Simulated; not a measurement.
**Cost against accuracy in the optics of CdI2**

How far do the settings move the optical read-outs of CdI2? The cell comes from an older database entry, whose edges can differ from later determinations, mostly by under a per cent.

Method: DFT, PBEsol, plane-wave PAW, default files, scalar-relativistic, independent-particle optical response without local fields.

### 1. The starting structure

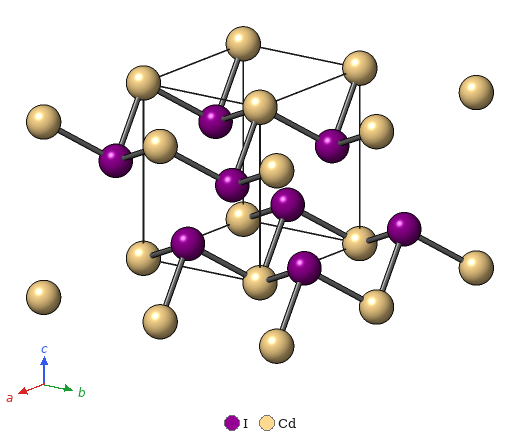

Start, viewed from a free direction; iodine purple, cadmium orange. 2×2×1 cells are drawn. Bonds to atoms that aren't drawn are left out. Some periodic images of atoms are drawn too.

As a file:

```cif
data_structure
_symmetry_space_group_name_H-M 'P-3m1'
_symmetry_Int_Tables_number 164
_cell_length_a 4.2440
_cell_length_b 4.2440
_cell_length_c 6.8590
_cell_angle_alpha 90.000
_cell_angle_beta 90.000
_cell_angle_gamma 120.000
_cell_volume 106.99
loop_
_atom_site_label
_atom_site_type_symbol
_atom_site_symmetry_multiplicity
_atom_site_Wyckoff_symbol
_atom_site_fract_x
_atom_site_fract_y
_atom_site_fract_z
_atom_site_occupancy
I1 I 2 d 0.66667 0.33333 0.75080 1
Cd1 Cd 1 a 0.00000 0.00000 0.00000 1
```

### 2. Spectrum

The spectrum is a sum over vertical transitions between filled and empty bands at the fixed density, so many empty bands are needed.

The input, input.yaml:

```yaml
crystal:
  lattice:
    - [4.244, 0.0, 0.0]
    - [-2.122, 3.6754118137, 0.0]
    - [0.0, 0.0, 6.859]
  atoms:
    - { symbol: I, position: [0.6666666667, 0.3333333333, 0.7508] }
    - { symbol: I, position: [0.3333333333, 0.6666666667, 0.2492] }
    - { symbol: Cd, position: [0.0, 0.0, 0.0] }
kpoints:
  mp_grid: { grid: [7, 7, 4] }
scf:
  occupations: { method: fixed }
hamiltonian:
  xc: pbesol
  pseudopotentials: { kind: paw }
output:
  optics:
    e_range: [0, 14]
    de: 0.05
    sigma: 0.1
    nscf_kmesh: { grid: [6, 6, 4] }
    bands: { spectra_wanted_up_to: 14 }
```

On the command line:

```console
dft run input.yaml --threads 4 --pin off --max-ram 8192MiB --backend cpu --events-out ev --progress --plain --runs-dir out
```

Numbers of over 12 decimals in the logs are rounded to 6 here.

The log of the run:

```text
[...]
Crystal: 3 atoms, lattice volume = 106.990 Å³
Basis set: ecut = 420 eV, 2081 PW (Γ)
Bands: 33, of which v1, the nominal top of the filled ones, is band 27 counted from 1 (26 counted from 0)
[...]
Space group: P-3m1 (ITA 164), of the structure as read, at distance tolerance 4.7e-5 Å
k-points: 28 of 196
[...]
preconditioner: auto → Resta (q_TF=auto, 2.434 Å⁻¹)  ε∞=3.5  [insulator: Δε(μ)=2.321 eV  Ē_g=11.482 eV  n_scr=22 (ndim 8)  ℏωp=18.3 eV  f_vac=0.132  ε∞_Penn≈3.5]
[...]
SCF 1 converged in 10 iterations: F = -23050.323995 eV  dr2 = 1.65e-12
[...]
SCF converged after 10 iterations
Free energy (F): -23050.323995 eV
[...]
Fermi energy:    6.125663 eV
[...]
(head of the table of spectra)
# eps_inf(xx yy zz) = 6.276809 6.276809 6.090234
# eps_inf_bands = all
# eps_inf_summed_bands(xx yy zz) = 6.159040 6.159040 5.972171
# eps_inf_completed(xx yy zz) = 6.276809 6.276809 6.090234
# k_sum = mesh_cells
# eps2_relative_error = 0.0011
# eps_inf_relative_error = 0.0038
# f_sum_n_eff(xx yy zz) = 24.673466 24.673466 24.683773 of n_electrons = 54.000000
# f_sum_n_eff_momentum_only(xx yy zz) = 15.790148 15.790148 15.762849
# n_bands = 59
# n_bands_set_by = photon_energy
# valid_up_to_ev = 21.478742
# evaluated_top_ev = 126.600000
# all_electron_strengths = true
# band_completion = completed
# lanczos_steps = 7
# wanted_up_to_ev = 14.000000
# change_inside_cells = 0.0004 (estimated)
```

Wall time 85 s (4 threads of Intel Xeon at 2.50GHz (Skylake/Cascade Lake), shared host); peak memory 1.1 GiB.

This step gave:

```
electronic dielectric constant ε∞, mean over x, y and z (by symmetry where fewer were run)                                                          : 6.215
absorption onset, first axis (α over 10⁴ cm⁻¹, or the direct gap if that lies higher)                                                               : 2.579 eV
main peak of Im epsilon, first axis                                                                                                                 : 5.158 eV
photocurrent from vertical transitions in a film 500 nm thick on a perfect mirror (two passes), AM1.5G, no front reflection, all carriers collected : 5.404 mA/cm²
least direct gap on the mesh                                                                                                                        : 2.514 eV
bands summed                                                                                                                                        : 59
spectra valid up to                                                                                                                                 : 21.48 eV
program's estimate of the k-sum error in Im epsilon                                                                                                 : 0.11 %
electrons in the f-sum                                                                                                                              : 24.67
```

The Im ε has structure finer than the step of the table below, so its rows give means over 1 eV, whole bins alone (the curve runs from 0 to 14 eV). Peaks (eV: height): E ∥ x or y 3.9: 10.4, 5.2: 10.8, 6.4: 7.44, 8.0: 6.40; E ∥ z 3.4: 5.73, 4.5: 5.23, 5.6: 12.2, 6.7: 9.66, 8.2: 4.94.

Im ε against photon energy; means over each step:

```
photon energy (eV)  E ∥ x or y    E ∥ z
                 1           0        0
                 2     0.00183  0.00869
                 3        2.07     3.59
                 4        8.24     4.60
                 5        8.05     6.08
                 6        7.20     9.15
                 7        5.56     7.17
                 8        5.02     4.19
                 9        2.89     3.23
                10        2.07     1.96
                11        1.37     1.52
                12        1.10     1.03
                13        1.03     1.06
```

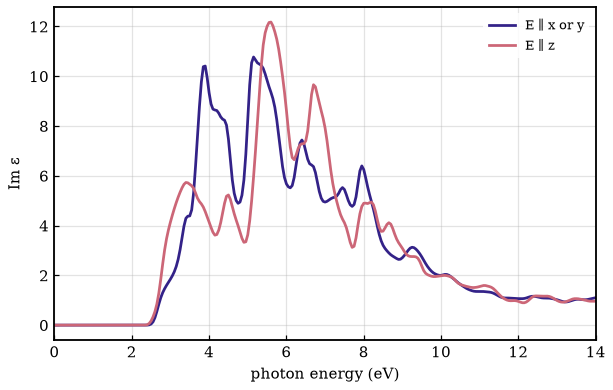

Im ε against photon energy.

### 3. Scissors of 0.4 eV

A scissors shift moves all empty bands up rigidly, as a cheap stand-in for the quasiparticle correction.

Changes to input.yaml since step 2:

```diff
@@ -21,2 +21,3 @@
     sigma: 0.1
+    scissors: 0.4
     nscf_kmesh: { grid: [6, 6, 4] }
```

The log of the run:

```text
[...]
Crystal: 3 atoms, lattice volume = 106.990 Å³
Basis set: ecut = 420 eV, 2081 PW (Γ)
Bands: 33, of which v1, the nominal top of the filled ones, is band 27 counted from 1 (26 counted from 0)
[...]
k-points: 28 of 196
[...]
SCF 1 converged in 10 iterations: F = -23050.323995 eV  dr2 = 1.65e-12
[...]
SCF converged after 10 iterations
Free energy (F): -23050.323995 eV
[...]
Fermi energy:    6.125663 eV
[...]
(head of the table of spectra)
# eps_inf(xx yy zz) = 5.914866 5.914866 5.742010
# eps_inf_bands = all
# eps_inf_summed_bands(xx yy zz) = 5.791941 5.791941 5.618776
# eps_inf_completed(xx yy zz) = 5.914866 5.914866 5.742010
# k_sum = mesh_cells
# eps2_relative_error = 0.0011
# eps_inf_relative_error = 0.0038
# f_sum_n_eff(xx yy zz) = 23.821616 23.821616 23.813459 of n_electrons = 54.000000
# f_sum_n_eff_momentum_only(xx yy zz) = 15.576253 15.576253 15.547290
# n_bands = 57
# n_bands_set_by = photon_energy
# valid_up_to_ev = 20.717264
# evaluated_top_ev = 126.200000
# all_electron_strengths = true
# band_completion = completed
# lanczos_steps = 8
# wanted_up_to_ev = 14.000000
# change_inside_cells = 0.0004 (estimated)
```

The job ended after 81 s (4 threads; peak memory 1 GiB).

Read-outs, printed or worked out from the files:

| Quantity | Value |
| --- | --- |
| electronic dielectric constant ε∞, mean over x, y and z (by symmetry where fewer were run) | 5.857 |
| absorption onset, first axis (α over 10⁴ cm⁻¹, or the direct gap if that lies higher) | 2.970 eV |
| main peak of Im epsilon, first axis | 5.558 eV |
| photocurrent from vertical transitions in a film 500 nm thick on a perfect mirror (two passes), AM1.5G, no front reflection, all carriers collected | 2.089 mA/cm² |
| least direct gap on the mesh | 2.914 eV |
| bands summed | 57 |
| spectra valid up to | 20.72 eV |
| electrons in the f-sum | 23.82 |

The Im ε, E ∥ x or y has structure finer than the step of the table below, so its rows give means over 1 eV, whole bins alone (the curve runs from 0 to 14 eV). Peaks (eV: height): base run 3.9: 10.4, 5.2: 10.8, 6.4: 7.44, 8.0: 6.40; scissors of 0.4 eV 4.3: 10.4, 5.5: 10.8, 6.8: 7.44, 8.3: 6.40.

The runs together, line E ∥ x or y. Im ε, E ∥ x or y against photon energy; means over each step:

| photon energy (eV) | base run | scissors of 0.4 eV |
| --- | --- | --- |
| 1 | 0 | 0 |
| 2 | 0.00183 | 0 |
| 3 | 2.07 | 0.700 |
| 4 | 8.24 | 6.27 |
| 5 | 8.05 | 7.21 |
| 6 | 7.20 | 8.72 |
| 7 | 5.56 | 6.12 |
| 8 | 5.02 | 5.39 |
| 9 | 2.89 | 3.42 |
| 10 | 2.07 | 2.53 |
| 11 | 1.37 | 1.60 |
| 12 | 1.10 | 1.17 |
| 13 | 1.03 | 1.09 |

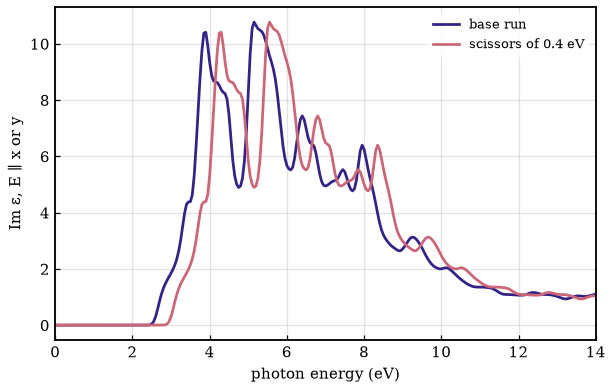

Im ε, E ∥ x or y against photon energy.

ε∞ goes from 6.21 to 5.86, the least direct gap goes from 2.51 to 2.91 eV, the onset goes from 2.58 to 2.97 eV and the main peak goes from 5.16 to 5.56 eV, at about the same cost.

### 4. Scissors of 0.8 eV

Changes to input.yaml since step 3:

```diff
@@ -21,3 +21,3 @@
     sigma: 0.1
-    scissors: 0.4
+    scissors: 0.8
     nscf_kmesh: { grid: [6, 6, 4] }
```

The log of the run:

```text
[...]
Crystal: 3 atoms, lattice volume = 106.990 Å³
Basis set: ecut = 420 eV, 2081 PW (Γ)
Bands: 33, of which v1, the nominal top of the filled ones, is band 27 counted from 1 (26 counted from 0)
[...]
k-points: 28 of 196
[...]
SCF 1 converged in 10 iterations: F = -23050.323995 eV  dr2 = 1.65e-12
[...]
SCF converged after 10 iterations
Free energy (F): -23050.323995 eV
[...]
Fermi energy:    6.125663 eV
[...]
(head of the table of spectra)
# eps_inf(xx yy zz) = 5.604826 5.604826 5.444257
# eps_inf_bands = all
# eps_inf_summed_bands(xx yy zz) = 5.479673 5.479673 5.319256
# eps_inf_completed(xx yy zz) = 5.604826 5.604826 5.444257
# k_sum = mesh_cells
# eps2_relative_error = 0.0011
# eps_inf_relative_error = 0.0038
# f_sum_n_eff(xx yy zz) = 23.410192 23.410192 23.374657 of n_electrons = 54.000000
# f_sum_n_eff_momentum_only(xx yy zz) = 15.465904 15.465904 15.437490
# n_bands = 56
# n_bands_set_by = photon_energy
# valid_up_to_ev = 21.023827
# evaluated_top_ev = 125.700000
# all_electron_strengths = true
# band_completion = completed
# lanczos_steps = 8
# wanted_up_to_ev = 14.000000
# change_inside_cells = 0.0004 (estimated)
```

It took 80 s on 4 threads; peak memory 1 GiB.

Numbers from this step:

* electronic dielectric constant ε∞, mean over x, y and z (by symmetry where fewer were run): 5.551
* absorption onset, first axis (α over 10⁴ cm⁻¹, or the direct gap if that lies higher): 3.363 eV
* main peak of Im epsilon, first axis: 5.958 eV
* photocurrent from vertical transitions in a film 500 nm thick on a perfect mirror (two passes), AM1.5G, no front reflection, all carriers collected: 0.6964 mA/cm²
* least direct gap on the mesh: 3.314 eV
* bands summed: 56
* spectra valid up to: 21.02 eV
* electrons in the f-sum: 23.41

The Im ε, E ∥ x or y has structure finer than the step of the table below, so its rows give means over 1 eV, whole bins alone (the curve runs from 0 to 14 eV). Peaks (eV: height): base run 3.9: 10.4, 5.2: 10.8, 6.4: 7.44, 8.0: 6.40; scissors of 0.8 eV 4.7: 10.4, 6.0: 10.8, 7.2: 7.44, 8.8: 6.40.

The runs together, line E ∥ x or y. Im ε, E ∥ x or y against photon energy; means over each step:

| photon energy (eV) | base run | scissors of 0.8 eV |
| --- | --- | --- |
| 1 | 0 | 0 |
| 2 | 0.00183 | 0 |
| 3 | 2.07 | 0.0735 |
| 4 | 8.24 | 3.12 |
| 5 | 8.05 | 8.32 |
| 6 | 7.20 | 8.71 |
| 7 | 5.56 | 6.65 |
| 8 | 5.02 | 5.26 |
| 9 | 2.89 | 4.61 |
| 10 | 2.07 | 2.79 |
| 11 | 1.37 | 1.88 |
| 12 | 1.10 | 1.29 |
| 13 | 1.03 | 1.10 |

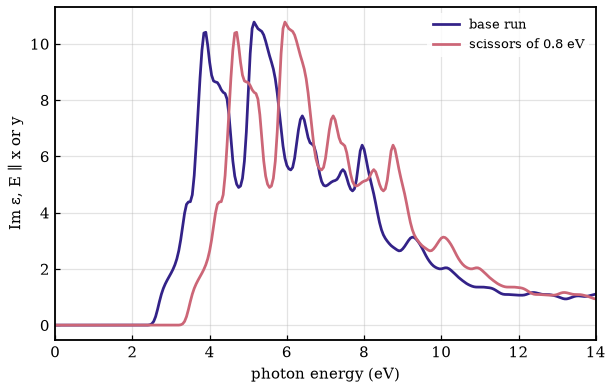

Im ε, E ∥ x or y, plotted against photon energy.

ε∞ goes from 6.21 to 5.55, the least direct gap goes from 2.51 to 3.31 eV, the onset goes from 2.58 to 3.36 eV and the main peak goes from 5.16 to 5.96 eV, at about the same cost.

### 5. Scissors of 1.2 eV

Changes to input.yaml since step 4:

```diff
@@ -21,3 +21,3 @@
     sigma: 0.1
-    scissors: 0.8
+    scissors: 1.2
     nscf_kmesh: { grid: [6, 6, 4] }
```

The log of the run:

```text
[...]
Crystal: 3 atoms, lattice volume = 106.990 Å³
Basis set: ecut = 420 eV, 2081 PW (Γ)
Bands: 33, of which v1, the nominal top of the filled ones, is band 27 counted from 1 (26 counted from 0)
[...]
k-points: 28 of 196
[...]
SCF 1 converged in 10 iterations: F = -23050.323995 eV  dr2 = 1.65e-12
[...]
SCF converged after 10 iterations
Free energy (F): -23050.323995 eV
[...]
Fermi energy:    6.125663 eV
[...]
(head of the table of spectra)
# eps_inf(xx yy zz) = 5.335555 5.335555 5.186448
# eps_inf_bands = all
# eps_inf_summed_bands(xx yy zz) = 5.207925 5.207925 5.059170
# eps_inf_completed(xx yy zz) = 5.335555 5.335555 5.186448
# k_sum = mesh_cells
# eps2_relative_error = 0.0012
# eps_inf_relative_error = 0.0038
# f_sum_n_eff(xx yy zz) = 22.940876 22.940876 22.934037 of n_electrons = 54.000000
# f_sum_n_eff_momentum_only(xx yy zz) = 15.347609 15.347609 15.312325
# n_bands = 55
# n_bands_set_by = photon_energy
# valid_up_to_ev = 20.853742
# evaluated_top_ev = 125.850000
# all_electron_strengths = true
# band_completion = completed
# lanczos_steps = 8
# wanted_up_to_ev = 14.000000
# change_inside_cells = 0.0004 (estimated)
```

Run time: 74 s. Hardware: 4 threads; peak memory 0.97 GiB.

Read-outs, printed or worked out from the files:

| Quantity | Value |
| --- | --- |
| electronic dielectric constant ε∞, mean over x, y and z (by symmetry where fewer were run) | 5.286 |
| absorption onset, first axis (α over 10⁴ cm⁻¹, or the direct gap if that lies higher) | 3.757 eV |
| main peak of Im epsilon, first axis | 6.358 eV |
| photocurrent from vertical transitions in a film 500 nm thick on a perfect mirror (two passes), AM1.5G, no front reflection, all carriers collected | 0.1305 mA/cm² |
| least direct gap on the mesh | 3.714 eV |
| bands summed | 55 |
| spectra valid up to | 20.85 eV |
| program's estimate of the k-sum error in Im epsilon | 0.12 % |
| electrons in the f-sum | 22.94 |

The Im ε, E ∥ x or y has structure finer than the step of the table below, so its rows give means over 1 eV, whole bins alone (the curve runs from 0 to 14 eV). Peaks (eV: height): base run 3.9: 10.4, 5.2: 10.8, 6.4: 7.44, 8.0: 6.40; scissors of 1.2 eV 5.1: 10.4, 6.3: 10.8, 7.6: 7.44, 9.2: 6.40.

The runs together, line E ∥ x or y. Table of Im ε, E ∥ x or y by photon energy; means over each step:

| photon energy (eV) | base run | scissors of 1.2 eV |
| --- | --- | --- |
| 1 | 0 | 0 |
| 2 | 0.00183 | 0 |
| 3 | 2.07 | 0 |
| 4 | 8.24 | 1.24 |
| 5 | 8.05 | 7.45 |
| 6 | 7.20 | 7.62 |
| 7 | 5.56 | 7.80 |
| 8 | 5.02 | 5.93 |
| 9 | 2.89 | 5.36 |
| 10 | 2.07 | 3.04 |
| 11 | 1.37 | 2.31 |
| 12 | 1.10 | 1.47 |
| 13 | 1.03 | 1.12 |

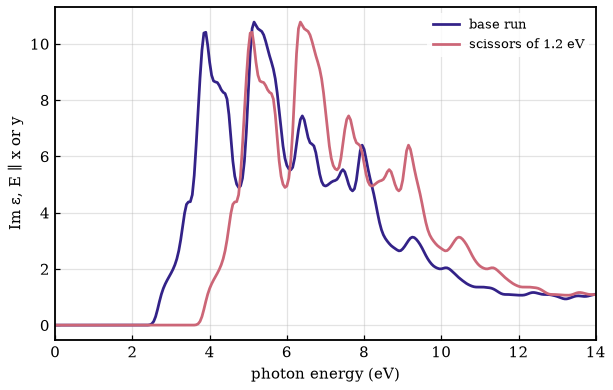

Im ε, E ∥ x or y, plotted against photon energy.

ε∞ goes from 6.21 to 5.29, the least direct gap goes from 2.51 to 3.71 eV, the onset goes from 2.58 to 3.76 eV and the main peak goes from 5.16 to 6.36 eV, at about the same cost.

### 6. Scissors of 1.6 eV

Changes to input.yaml since step 5:

```diff
@@ -21,3 +21,3 @@
     sigma: 0.1
-    scissors: 1.2
+    scissors: 1.6
     nscf_kmesh: { grid: [6, 6, 4] }
```

The log of the run:

```text
[...]
Crystal: 3 atoms, lattice volume = 106.990 Å³
Basis set: ecut = 420 eV, 2081 PW (Γ)
Bands: 33, of which v1, the nominal top of the filled ones, is band 27 counted from 1 (26 counted from 0)
[...]
k-points: 28 of 196
[...]
SCF 1 converged in 10 iterations: F = -23050.323995 eV  dr2 = 1.65e-12
[...]
SCF converged after 10 iterations
Free energy (F): -23050.323995 eV
[...]
Fermi energy:    6.125663 eV
[...]
(head of the table of spectra)
# eps_inf(xx yy zz) = 5.098847 5.098847 4.959917
# eps_inf_bands = all
# eps_inf_summed_bands(xx yy zz) = 4.969231 4.969231 4.830290
# eps_inf_completed(xx yy zz) = 5.098847 5.098847 4.959917
# k_sum = mesh_cells
# eps2_relative_error = 0.0011
# eps_inf_relative_error = 0.0038
# f_sum_n_eff(xx yy zz) = 22.489543 22.489543 22.463075 of n_electrons = 54.000000
# f_sum_n_eff_momentum_only(xx yy zz) = 15.238999 15.238999 15.173273
# n_bands = 54
# n_bands_set_by = photon_energy
# valid_up_to_ev = 21.076609
# evaluated_top_ev = 125.550000
# all_electron_strengths = true
# band_completion = completed
# lanczos_steps = 8
# wanted_up_to_ev = 14.000000
# change_inside_cells = 0.0004 (estimated)
```

The job ended after 73 s (4 threads; peak memory 1 GiB; 4.6 min of CPU time).

Numbers from this step:

* electronic dielectric constant ε∞, mean over x, y and z (by symmetry where fewer were run): 5.053
* absorption onset, first axis (α over 10⁴ cm⁻¹, or the direct gap if that lies higher): 4.152 eV
* main peak of Im epsilon, first axis: 6.759 eV
* least direct gap on the mesh: 4.114 eV
* bands summed: 54
* spectra valid up to: 21.08 eV
* program's estimate of the k-sum error in Im epsilon: 0.11 %
* electrons in the f-sum: 22.49

The Im ε, E ∥ x or y has structure finer than the step of the table below, so its rows give means over 0.5 eV, whole bins alone (the curve runs from 0 to 14 eV). Peaks (eV: height): base run 3.90: 10.4, 5.15: 10.8, 6.40: 7.44, 7.95: 6.40; scissors of 1.6 eV 5.50: 10.4, 6.75: 10.8, 8.00: 7.44, 9.55: 6.40.

The runs together, line E ∥ x or y. The Im ε, E ∥ x or y by photon energy; means over each step:

| photon energy (eV) | base run | scissors of 1.6 eV |
| --- | --- | --- |
| 2.0 | 0 | 0 |
| 2.5 | 0.244 | 0 |
| 3.0 | 1.91 | 0 |
| 3.5 | 5.04 | 0 |
| 4.0 | 9.33 | 0.0771 |
| 4.5 | 6.99 | 1.55 |
| 5.0 | 8.05 | 4.05 |
| 5.5 | 9.73 | 9.13 |
| 6.0 | 6.25 | 7.70 |
| 6.5 | 6.82 | 6.92 |
| 7.0 | 5.20 | 10.1 |
| 7.5 | 5.17 | 6.80 |
| 8.0 | 5.61 | 6.75 |
| 8.5 | 3.41 | 5.44 |
| 9.0 | 2.82 | 5.24 |
| 9.5 | 2.71 | 5.58 |
| 10.0 | 2.03 | 3.83 |
| 10.5 | 1.65 | 2.77 |
| 11.0 | 1.36 | 2.87 |
| 11.5 | 1.18 | 2.09 |
| 12.0 | 1.08 | 1.76 |
| 12.5 | 1.12 | 1.38 |
| 13.0 | 1.01 | 1.23 |
| 13.5 | 1.01 | 1.08 |

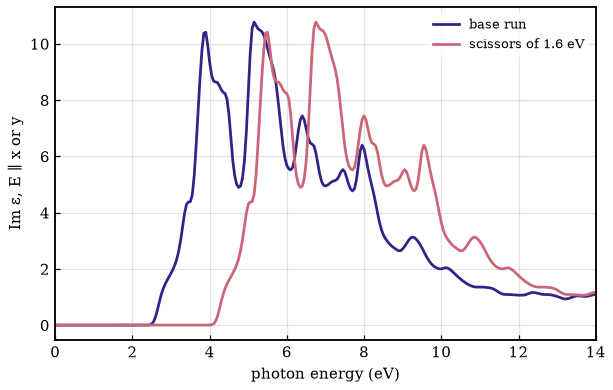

Im ε, E ∥ x or y against photon energy.

ε∞ goes from 6.21 to 5.05, the least direct gap goes from 2.51 to 4.11 eV, the onset goes from 2.58 to 4.15 eV and the main peak goes from 5.16 to 6.76 eV, at about the same cost.

(Continued in part 2 of 2.)

[Logs are printed without paths, hosts, clocks, repeated set-up lines and the standing remarks that a program may print on its own settings, such as how far it seeks lower states.]

[Hosts, paths, dates, database ids (printed as entryN), source tags and the programs' standing remarks are cut or masked in the printed files.]
